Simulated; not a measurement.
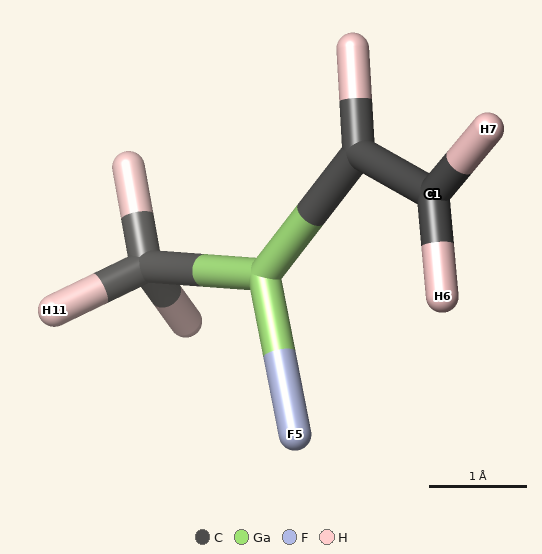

**Figure 1.** The structure as given in the input (stick view, seen at a tilt; atoms are numbered from 1 in the order of the input). Sticks mark near contacts. Bond lengths as drawn: C–C 1.33 Å, C–Ga 1.94 to 1.95 Å, C–H 1.09 Å and F–Ga 1.77 Å.

Molecular dynamics of C3H6FGa (part 1 of 3)

- system: C3H6FGa, SMILES C=[CH][Ga]([CH3])[F]
- method: RKS BLYP-d3bjatm/def2-SVP

The geometry comes from this level: PBE0-D4/def2-TZVP. Figures and captions count atoms from 1; the log counts them from 0 in places.

Input file
```yaml
crystal:
  periodic: [false, false, false]
  atoms:
    - {symbol: C, position_ang: [-1.013372, 1.897837, 1.117304]}
    - {symbol: C, position_ang: [-0.859729, 0.582314, 0.973311]}
    - {symbol: Ga, position_ang: [0.338766, -0.105004, -0.388116]}
    - {symbol: C, position_ang: [0.912726, -1.863526, -1.002080]}
    - {symbol: F, position_ang: [1.081963, 1.236689, -1.280699]}
    - {symbol: H, position_ang: [-0.480366, 2.604327, 0.487121]}
    - {symbol: H, position_ang: [-1.674198, 2.325608, 1.868466]}
    - {symbol: H, position_ang: [-1.416563, -0.081250, 1.631732]}
    - {symbol: H, position_ang: [0.670504, -1.976889, -2.061025]}
    - {symbol: H, position_ang: [0.442993, -2.673087, -0.442865]}
    - {symbol: H, position_ang: [1.997286, -1.947009, -0.903149]}
basis:
  gaussian: {orbitals: def2-SVP}
hamiltonian: {xc: {name: BLYP}, dispersion: d3bjatm}
md: {timestep: 1 fs, n_steps: 50, ensemble: nvt_langevin, temperature: 1000, initial_velocities: maxwell_boltzmann, friction: 0.01, seed: 446}
```

Command:
```bash
dft run in.yaml --threads 4 --pin off --events-out ev --progress --plain --max-ram 10444MiB
```

Log
```
Functional definition: BLYP
  name "BLYP"
  cite "Becke, Phys. Rev. A 38, 3098 (1988) doi:10.1103/PhysRevA.38.3098"
  cite "Lee, Yang & Parr, Phys. Rev. B 37, 785 (1988) doi:10.1103/PhysRevB.37.785"
  parameter beta = 0.0042
  parameter a = 0.04918
  parameter b = 0.132
  parameter c = 0.2533
  parameter d = 0.349
  exchange = b88_x(beta = beta)
  correlation = lyp_c(a = a, b = b, c = c, d = d)
1325 factors; their error is unknown
mean field evaluation 1: about -58274.7927 eV, gradient 9.0e1 eV
mean field evaluation 2: about -58235.3947 eV, gradient 1.6e2 eV
mean field evaluation 4: about -58292.4329 eV, gradient 1.6e1 eV
mean field evaluation 8: about -58292.9780 eV, gradient 1.3e-1 eV
mean field evaluation 16: about -58292.9168 eV, gradient 2.7e-4 eV
mean field -58292.91676908 eV, -2142.2251789057 hartree, gradient 5.4e-5 eV, S^2 0.000000; 0 other end points of the search recorded, 0 dependent functions left out
the calculation of the forces begins
reference -58292.91710207 eV, -2142.2251911425 hartree; 32, 32 occupied and 86, 86 virtual orbitals, 1325 factors
md step     0: t =     0.00 fs  T =   909.1 K  F+E_penalty+E_count = -58293.33461771 eV  E_kin = 1.292600 eV  (28 SCF iters)
these checks for a lower state are left out or cut short: starts, cluster_reference, orbital_swaps, neighbouring_geometries, increment
1325 factors; their error is unknown
mean field -58292.87946333 eV, -2142.2238079447 hartree, gradient 1.5e-5 eV, S^2 0.000000; 0 other end points of the search recorded, 0 dependent functions left out
the calculation of the forces begins
reference -58292.87979570 eV, -2142.2238201588 hartree; 32, 32 occupied and 86, 86 virtual orbitals, 1325 factors
md step     1: t =     1.00 fs  T =   884.1 K  F+E_penalty+E_count = -58293.29707539 eV  E_kin = 1.257058 eV  (31 SCF iters, 3 dispersion substeps)
[... from here on the SCF iterations and repeated set-up lines of each step are left out, up to the last step ...]
md step     2: t =     2.00 fs  T =   768.4 K  F+E_penalty+E_count = -58293.18312324 eV  E_kin = 1.092598 eV  (31 SCF iters, 3 dispersion substeps)
md step     3: t =     3.00 fs  T =   695.1 K  F+E_penalty+E_count = -58293.05822032 eV  E_kin = 0.988311 eV  (31 SCF iters, 3 dispersion substeps)
md step     4: t =     4.00 fs  T =   631.3 K  F+E_penalty+E_count = -58292.93094890 eV  E_kin = 0.897679 eV  (32 SCF iters, 3 dispersion substeps)
md step     5: t =     5.00 fs  T =   594.5 K  F+E_penalty+E_count = -58292.81623664 eV  E_kin = 0.845232 eV  (32 SCF iters, 3 dispersion substeps)
md step     6: t =     6.00 fs  T =   559.0 K  F+E_penalty+E_count = -58292.73953418 eV  E_kin = 0.794890 eV  (32 SCF iters, 3 dispersion substeps)
md step     7: t =     7.00 fs  T =   544.6 K  F+E_penalty+E_count = -58292.70840031 eV  E_kin = 0.774337 eV  (31 SCF iters, 3 dispersion substeps)
md step     8: t =     8.00 fs  T =   603.4 K  F+E_penalty+E_count = -58292.72825878 eV  E_kin = 0.858001 eV  (33 SCF iters, 3 dispersion substeps)
md step     9: t =     9.00 fs  T =   643.1 K  F+E_penalty+E_count = -58292.76932964 eV  E_kin = 0.914437 eV  (33 SCF iters, 3 dispersion substeps)
md step    10: t =    10.00 fs  T =   662.7 K  F+E_penalty+E_count = -58292.78248595 eV  E_kin = 0.942318 eV  (34 SCF iters, 3 dispersion substeps)
md step    11: t =    11.00 fs  T =   688.5 K  F+E_penalty+E_count = -58292.77787793 eV  E_kin = 0.978970 eV  (31 SCF iters, 3 dispersion substeps)
md step    12: t =    12.00 fs  T =   636.8 K  F+E_penalty+E_count = -58292.76881182 eV  E_kin = 0.905429 eV  (33 SCF iters, 3 dispersion substeps)
md step    13: t =    13.00 fs  T =   662.4 K  F+E_penalty+E_count = -58292.75547888 eV  E_kin = 0.941881 eV  (32 SCF iters, 3 dispersion substeps)
md step    14: t =    14.00 fs  T =   573.4 K  F+E_penalty+E_count = -58292.72294144 eV  E_kin = 0.815301 eV  (33 SCF iters, 3 dispersion substeps)
md step    15: t =    15.00 fs  T =   524.5 K  F+E_penalty+E_count = -58292.67435519 eV  E_kin = 0.745714 eV  (33 SCF iters, 3 dispersion substeps)
md step    16: t =    16.00 fs  T =   540.5 K  F+E_penalty+E_count = -58292.64638011 eV  E_kin = 0.768503 eV  (33 SCF iters, 3 dispersion substeps)
md step    17: t =    17.00 fs  T =   589.7 K  F+E_penalty+E_count = -58292.65631498 eV  E_kin = 0.838524 eV  (32 SCF iters, 3 dispersion substeps)
md step    18: t =    18.00 fs  T =   564.6 K  F+E_penalty+E_count = -58292.67366618 eV  E_kin = 0.802821 eV  (32 SCF iters, 3 dispersion substeps)
md step    19: t =    19.00 fs  T =   567.8 K  F+E_penalty+E_count = -58292.65989403 eV  E_kin = 0.807371 eV  (32 SCF iters, 3 dispersion substeps)
md step    20: t =    20.00 fs  T =   518.3 K  F+E_penalty+E_count = -58292.62009915 eV  E_kin = 0.736919 eV  (33 SCF iters, 3 dispersion substeps)
md step    21: t =    21.00 fs  T =   539.0 K  F+E_penalty+E_count = -58292.60282488 eV  E_kin = 0.766326 eV  (32 SCF iters, 3 dispersion substeps)
md step    22: t =    22.00 fs  T =   548.7 K  F+E_penalty+E_count = -58292.61863951 eV  E_kin = 0.780240 eV  (33 SCF iters, 3 dispersion substeps)
md step    23: t =    23.00 fs  T =   499.2 K  F+E_penalty+E_count = -58292.62696609 eV  E_kin = 0.709738 eV  (34 SCF iters, 3 dispersion substeps)
md step    24: t =    24.00 fs  T =   459.3 K  F+E_penalty+E_count = -58292.59876036 eV  E_kin = 0.653078 eV  (34 SCF iters, 3 dispersion substeps)
md step    25: t =    25.00 fs  T =   455.0 K  F+E_penalty+E_count = -58292.56275164 eV  E_kin = 0.646887 eV  (33 SCF iters, 3 dispersion substeps)
md step    26: t =    26.00 fs  T =   426.1 K  F+E_penalty+E_count = -58292.54411580 eV  E_kin = 0.605893 eV  (33 SCF iters, 3 dispersion substeps)
md step    27: t =    27.00 fs  T =   480.2 K  F+E_penalty+E_count = -58292.57807907 eV  E_kin = 0.682822 eV  (33 SCF iters, 3 dispersion substeps)
md step    28: t =    28.00 fs  T =   511.4 K  F+E_penalty+E_count = -58292.65939272 eV  E_kin = 0.727184 eV  (34 SCF iters, 3 dispersion substeps)
md step    29: t =    29.00 fs  T =   637.2 K  F+E_penalty+E_count = -58292.74958718 eV  E_kin = 0.906016 eV  (33 SCF iters, 3 dispersion substeps)
md step    30: t =    30.00 fs  T =   672.6 K  F+E_penalty+E_count = -58292.80088993 eV  E_kin = 0.956292 eV  (34 SCF iters, 3 dispersion substeps)
md step    31: t =    31.00 fs  T =   626.4 K  F+E_penalty+E_count = -58292.77145628 eV  E_kin = 0.890722 eV  (32 SCF iters, 3 dispersion substeps)
md step    32: t =    32.00 fs  T =   599.1 K  F+E_penalty+E_count = -58292.73462042 eV  E_kin = 0.851768 eV  (32 SCF iters, 3 dispersion substeps)
md step    33: t =    33.00 fs  T =   688.7 K  F+E_penalty+E_count = -58292.78552594 eV  E_kin = 0.979282 eV  (31 SCF iters, 3 dispersion substeps)
md step    34: t =    34.00 fs  T =   757.0 K  F+E_penalty+E_count = -58292.85529461 eV  E_kin = 1.076325 eV  (32 SCF iters, 3 dispersion substeps)
md step    35: t =    35.00 fs  T =   775.3 K  F+E_penalty+E_count = -58292.85893541 eV  E_kin = 1.102380 eV  (32 SCF iters, 3 dispersion substeps)
md step    36: t =    36.00 fs  T =   704.7 K  F+E_penalty+E_count = -58292.81867185 eV  E_kin = 1.002022 eV  (32 SCF iters, 3 dispersion substeps)
md step    37: t =    37.00 fs  T =   677.6 K  F+E_penalty+E_count = -58292.77898534 eV  E_kin = 0.963451 eV  (30 SCF iters, 3 dispersion substeps)
md step    38: t =    38.00 fs  T =   665.7 K  F+E_penalty+E_count = -58292.76672367 eV  E_kin = 0.946583 eV  (31 SCF iters, 3 dispersion substeps)
md step    39: t =    39.00 fs  T =   739.1 K  F+E_penalty+E_count = -58292.77983431 eV  E_kin = 1.050947 eV  (32 SCF iters, 3 dispersion substeps)
md step    40: t =    40.00 fs  T =   738.8 K  F+E_penalty+E_count = -58292.76747158 eV  E_kin = 1.050441 eV  (31 SCF iters, 3 dispersion substeps)
md step    41: t =    41.00 fs  T =   712.9 K  F+E_penalty+E_count = -58292.69771447 eV  E_kin = 1.013630 eV  (31 SCF iters, 3 dispersion substeps)
md step    42: t =    42.00 fs  T =   637.4 K  F+E_penalty+E_count = -58292.59356785 eV  E_kin = 0.906289 eV  (31 SCF iters, 3 dispersion substeps)
md step    43: t =    43.00 fs  T =   594.5 K  F+E_penalty+E_count = -58292.53951390 eV  E_kin = 0.845358 eV  (31 SCF iters, 3 dispersion substeps)
md step    44: t =    44.00 fs  T =   684.7 K  F+E_penalty+E_count = -58292.54596442 eV  E_kin = 0.973591 eV  (33 SCF iters, 3 dispersion substeps)
md step    45: t =    45.00 fs  T =   585.6 K  F+E_penalty+E_count = -58292.52793650 eV  E_kin = 0.832704 eV  (33 SCF iters, 3 dispersion substeps)
md step    46: t =    46.00 fs  T =   580.5 K  F+E_penalty+E_count = -58292.49586043 eV  E_kin = 0.825390 eV  (32 SCF iters, 3 dispersion substeps)
md step    47: t =    47.00 fs  T =   575.9 K  F+E_penalty+E_count = -58292.50047960 eV  E_kin = 0.818802 eV  (31 SCF iters, 3 dispersion substeps)
md step    48: t =    48.00 fs  T =   631.7 K  F+E_penalty+E_count = -58292.56319177 eV  E_kin = 0.898210 eV  (31 SCF iters, 3 dispersion substeps)
md step    49: t =    49.00 fs  T =   731.8 K  F+E_penalty+E_count = -58292.65451674 eV  E_kin = 1.040545 eV  (32 SCF iters, 3 dispersion substeps)
these checks for a lower state are left out or cut short: starts, cluster_reference, orbital_swaps, neighbouring_geometries, increment
1325 factors; their error is unknown
mean field -58292.29353919 eV, -2142.2022756294 hartree, gradient 1.7e-5 eV, S^2 0.000000; 0 other end points of the search recorded, 0 dependent functions left out
the calculation of the forces begins
reference -58292.29387331 eV, -2142.2022879083 hartree; 32, 32 occupied and 86, 86 virtual orbitals, 1325 factors
1325 factors; their error is unknown
mean field evaluation 416: about -58290.6847 eV, gradient 2.7e1 eV
mean field -58292.29353919 eV, -2142.2022756294 hartree, gradient 1.8e-5 eV, S^2 0.000000; 1 other end points of the search recorded, 0 dependent functions left out
the calculation of the forces begins
reference -58292.29387331 eV, -2142.2022879083 hartree; 32, 32 occupied and 86, 86 virtual orbitals, 1325 factors
md step    50: t =    50.00 fs  T =   894.7 K  F+E_penalty+E_count = -58292.72350305 eV  E_kin = 1.272192 eV  (29 SCF iters, 3 dispersion substeps)
```

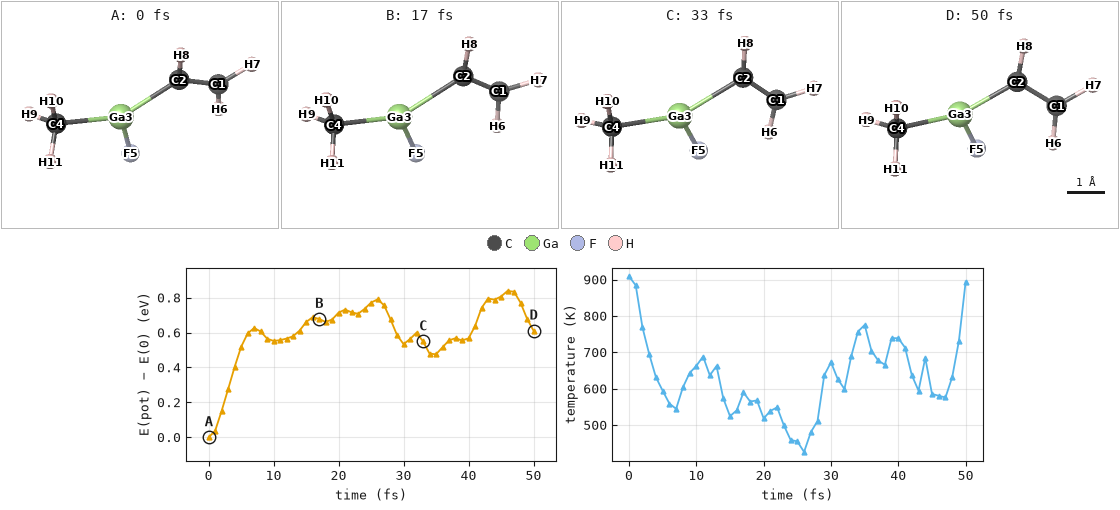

**Figure 2.** Frames of the molecular dynamics (ball-and-stick, seen at a tilt) above the curves, on which the letters mark them. The trajectory kept here has 51 frames over 50 fs. The temperature starts at 909 K, ranges from 426 to 909 K and averages 646 K over the second half. The potential energy ends 0.611 eV above its first value. After an unweighted best fit of the last frame on the first, the root-mean-square displacement is 0.40 Å, and H6 has moved furthest (0.71 Å).

```
Total energy: -58292.72383717 eV, -2142.2180887887 hartree
Atom 0 at    -0.790293     1.839295     0.984375 Å, force    -1.604950    -0.007930     1.182042 eV/Å
Atom 1 at    -0.944006     0.512285     0.768529 Å, force    -1.441302     0.956577     1.380259 eV/Å
Atom 2 at     0.316541    -0.212818    -0.342370 Å, force     1.021111    -1.921244    -0.452123 eV/Å
Atom 3 at     1.397128    -1.790312    -0.676075 Å, force     0.635939     0.477618    -1.703910 eV/Å
Atom 4 at     0.712258     1.224529    -1.219691 Å, force     1.056854     1.493197    -1.574164 eV/Å
Atom 5 at     0.093104     2.349037     0.608613 Å, force     0.014869     0.642154    -0.131299 eV/Å
Atom 6 at    -1.616129     2.357459     1.591035 Å, force     1.237582    -0.094445    -0.587660 eV/Å
Atom 7 at    -1.812382     0.052844     1.224507 Å, force    -0.521210    -0.451534     0.224896 eV/Å
Atom 8 at     1.269329    -2.147540    -1.756435 Å, force    -0.071134     0.078963     1.116568 eV/Å
Atom 9 at     1.096503    -2.513227     0.072163 Å, force     0.169001    -0.856549     0.284721 eV/Å
Atom 10 at     2.476076    -1.474278    -0.607803 Å, force    -0.496760    -0.316807     0.260669 eV/Å
Dipole moment:    -0.094424    -0.379014     0.243126 e Å
```

Trajectory as extended XYZ (Å, eV, eV/Å), 41 of the 51 frames kept, from step=0 to step=50
```
11
Properties=species:S:1:pos:R:3:forces:R:3 step=0 time_fs=0.0 energy=-58293.33462 temperature=909.1
C    -1.0134    1.8978    1.1173   -0.0753   0.5772   0.0790
C    -0.8597    0.5823    0.9733    0.1574  -0.6438  -0.1629
Ga    0.3388   -0.1050   -0.3881   -0.0772  -0.1926   0.0889
C     0.9127   -1.8635   -1.0021   -0.0398   0.0574   0.0477
F     1.0820    1.2367   -1.2807    0.2224   0.4126  -0.2662
H    -0.4804    2.6043    0.4871    0.2679   0.3893  -0.3216
H    -1.6742    2.3256    1.8685   -0.3513   0.2567   0.3958
H    -1.4166   -0.0813    1.6317   -0.2758  -0.3783   0.3253
H     0.6705   -1.9769   -2.0610   -0.1306  -0.0419  -0.5322
H     0.4430   -2.6731   -0.4429   -0.2424  -0.4081   0.2889
H     1.9973   -1.9470   -0.9031    0.5446  -0.0286   0.0575
11
Properties=species:S:1:pos:R:3:forces:R:3 step=1 time_fs=1.0 energy=-58293.29708 temperature=884.1
C    -1.0140    1.9088    1.1078   -0.8037  -0.0979   1.0713
C    -0.8717    0.5902    0.9809    0.2194  -1.2676  -0.1459
Ga    0.3401   -0.1098   -0.3876   -0.0830   0.1914   0.1592
C     0.9163   -1.8621   -0.9953    0.4087  -0.4680   0.5418
F     1.0771    1.2482   -1.2855    0.1005   0.1945  -0.1213
H    -0.4174    2.5494    0.4970    0.4172   1.0763  -0.6366
H    -1.7086    2.3106    1.8723    0.1790   0.3087  -0.1860
H    -1.4170   -0.1107    1.6358   -0.1584   0.0817   0.0222
H     0.7165   -1.9806   -2.0536   -0.4047  -0.1214  -0.8043
H     0.4573   -2.6876   -0.4159   -0.0456   0.0150  -0.1033
H     2.0145   -1.9589   -0.9174    0.1706   0.0874   0.2028
11
Properties=species:S:1:pos:R:3:forces:R:3 step=2 time_fs=2.0 energy=-58293.18312 temperature=768.4
C    -1.0148    1.9196    1.0998   -1.1075  -0.3947   1.5076
C    -0.8831    0.5969    0.9889    0.3259  -1.6663  -0.1842
Ga    0.3417   -0.1147   -0.3866   -0.0891   0.5436   0.2097
C     0.9201   -1.8615   -0.9884    0.7464  -0.9846   0.6780
F     1.0727    1.2598   -1.2903   -0.0142  -0.0204   0.0239
H    -0.3512    2.5058    0.5016    0.2390   1.2881  -0.5622
H    -1.7417    2.2982    1.8733    0.6412   0.3977  -0.6376
H    -1.4181   -0.1301    1.6420   -0.1240   0.3932  -0.1762
H     0.7622   -1.9866   -2.0546   -0.5990  -0.1560  -0.7519
H     0.4697   -2.7034   -0.3910    0.1296   0.4058  -0.4699
H     2.0310   -1.9699   -0.9312   -0.1483   0.1935   0.3629
11
Properties=species:S:1:pos:R:3:forces:R:3 step=4 time_fs=4.0 energy=-58292.93095 temperature=631.3
C    -1.0180    1.9368    1.0895   -0.1438  -0.3751   0.9641
C    -0.9060    0.6029    1.0055    0.6351  -1.7385  -0.4068
Ga    0.3459   -0.1248   -0.3841   -0.1322   1.1596   0.2749
C     0.9295   -1.8644   -0.9726    0.9918  -1.4143  -0.3583
F     1.0642    1.2848   -1.2994   -0.2201  -0.4612   0.3166
H    -0.2132    2.4527    0.5109   -1.0680   0.8082   0.2651
H    -1.7817    2.3008    1.8533    1.0127   0.5841  -0.8828
H    -1.4237   -0.1495    1.6540   -0.2416   0.6238  -0.3099
H     0.8386   -1.9993   -2.0755   -0.7669  -0.0569   0.1484
H     0.4960   -2.7262   -0.3789    0.1232   0.5639  -0.6229
H     2.0452   -1.9846   -0.9416   -0.1901   0.3064   0.6115
```

Cost: the run behind this (11 atoms in its input) took 57 s of wall time on 4 threads of Arm Neoverse V2. The host was shared, and the program was a development build.
